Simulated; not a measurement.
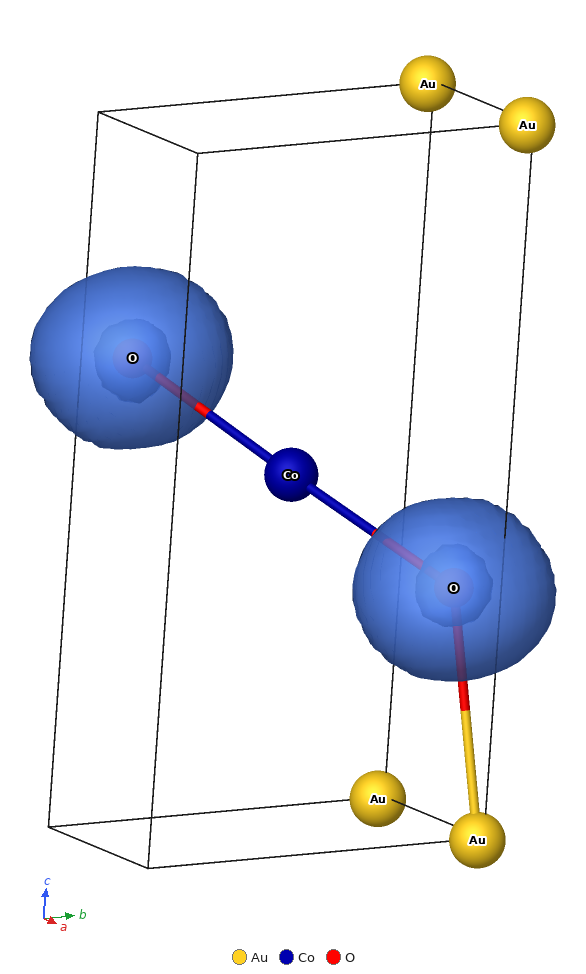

CoAuO2. Isosurface of the ELF at 0.65 (blue), seen slightly off an axis. Only the valence region is drawn (cores and ρ < 0.01 e/Å³ removed). Sticks mark near contacts.

Space group P1; a structure from a database of computed crystals, not necessarily the ambient phase; changed on purpose from its base cell (atoms moved at random by about 0.05 A); not relaxed (largest force 0.8 eV/Å); computed pressure about 6 GPa in this cell; the program warned that a starting moment wasn't kept; spin-polarised, but the moments vanished.

The calculation used Kohn-Sham DFT of a periodic cell, PBE, built-in PAW.

In a PAW calculation such maps are meaningful between the atoms, not at the nuclei.

Q: Identify the bonds, lone pairs and shells in this picture.

A: The ELF exceeds this value in two regions wrapped around O (the valence shell of each), counted in one cell of 4 atoms. Regions shared between cells count once.

Values along the shortest contacts:
Co–O (1.88 Å): the ELF peaks at about 0.85 in the valence shell of O, 0.6 Å from its nucleus, and is about 0.20 at the midpoint: no shared electron pair shows on this line. Au–O (2.08 Å): the ELF peaks at about 0.85 in the valence shell of O, 0.6 Å from its nucleus, and drops to about 0.20 between the two atoms.

The PBE single point behind this (4 atoms in its input) needed 87 s (wall time) on 2 threads of Intel Xeon 6975P-C (Granite Rapids), with a peak memory of 1.6 GiB. Launch command: `dft run input.yaml --threads 2 --pin off --max-ram 5120MiB --backend cpu --events-out ev --progress --plain --runs-dir out`. The host was shared, so the time is rough. The program was a development build.
